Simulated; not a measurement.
# Co: what the fields show

Input file:

```
crystal:
  lattice:
    - [2.5361491194, 0.0, 0.0]
    - [-1.2680745597, 2.1963695652, 0.0]
    - [0.0, 0.0, 4.1429820789]
  atoms:
    - { symbol: Co, position: [0.3333333333, 0.6666666667, 0.740139], spin: 2.0 }
    - { symbol: Co, position: [0.6666666667, 0.3333333333, 0.259861], spin: 2.0 }
hamiltonian:
  xc: pbe0
  pseudopotentials: { kind: paw }
magnetization:
  spin_polarized: true
kpoints:
  mp_grid: { grid: [6, 6, 4] }
scf:
  occupations: { method: fermi_dirac, width: 0.05 }
output:
  forces: true
  stress: true
  eigenvalues: true
  write_density: true
  write_potential: true
  elf: true
  volumetric_format: npy
```

Launched as:

```sh
dft run input.yaml --threads 2 --pin off --max-ram 5632MiB --backend cpu --events-out ev --progress --plain --runs-dir out
```

Below, planes, directions and counts refer to the conventional cell (a = 2.54 Å, b = 2.54 Å, c = 4.14 Å, α = 90.00°, β = 90.00°, γ = 120.00°).

Space group P-3m1; a structure from a database of computed crystals, not necessarily the ambient phase; not relaxed (largest force 0.4 eV/Å); spin-polarised.

These are results of Kohn-Sham DFT of a periodic cell, PBE0, built-in PAW, not measurements.

Core electrons are frozen (PAW), and the valence fields are smoothed inside the atomic spheres.

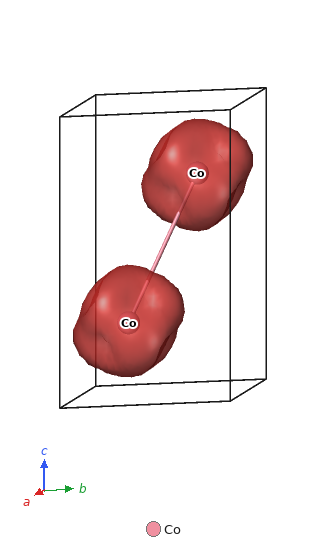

Figure 1. Isosurfaces of the spin density (up minus down) at +0.2 (red) and −0.2 e/Å³ (blue), seen slightly off an axis. Sticks mark near contacts.

**Describe the spin distribution.**

The spin density sits on Co: +2.0 μB (×2) in one cell of 2 atoms: parallel moments (a ferromagnetic arrangement) in this solution. The cell of the calculation (2 atoms) carries 3.5 μB of net spin moment. Only one sign reaches the isovalue.

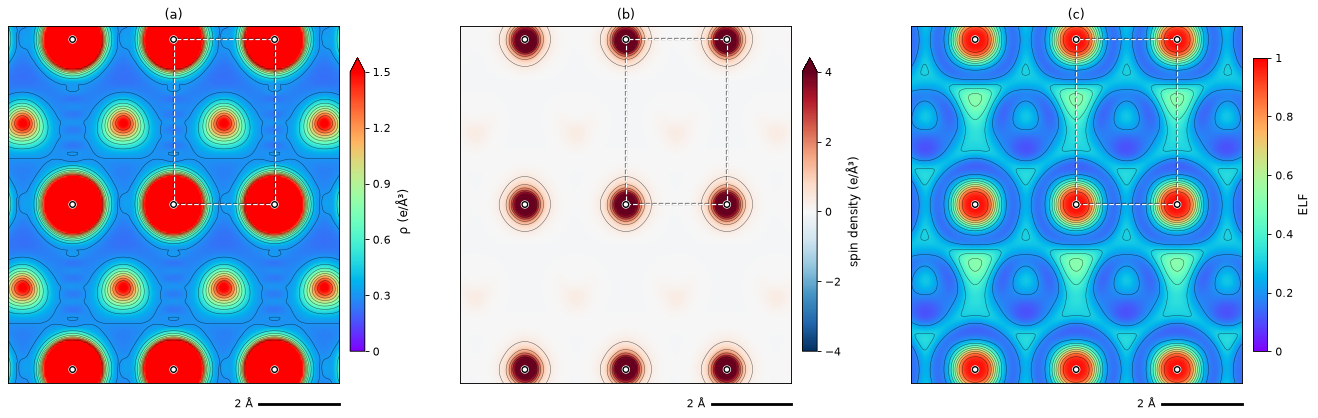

Figure 2. (a) valence electron density; (b) spin density; (c) ELF on the (100) plane of the conventional cell. Circles mark the nuclei in the plane (Co).

**Describe what can be read from this map.**

The section cuts through Co sites.
Atoms just off the plane (Co, 0.7 Å away) can leave unmarked features too.
Co–Co (2.54 Å): the density is about 0.32 e/Å³ at the midpoint; the ELF is about 0.25 at the midpoint; no localised pair shows between them.
Between the atoms the lowest density in this plane is 0.22 e/Å³.
The features right at Co lie inside the PAW spheres, where the map follows smoothed inner orbitals and isn't to be read closely.

Time and hardware: the PBE0 single point behind this (2 atoms in its input) took 6.4 min (wall time) on 2 threads of Intel Xeon at 2.5 GHz (Skylake/Cascade Lake), with a peak memory of 0.75 GiB. The host was shared with other jobs. The program was a development build.
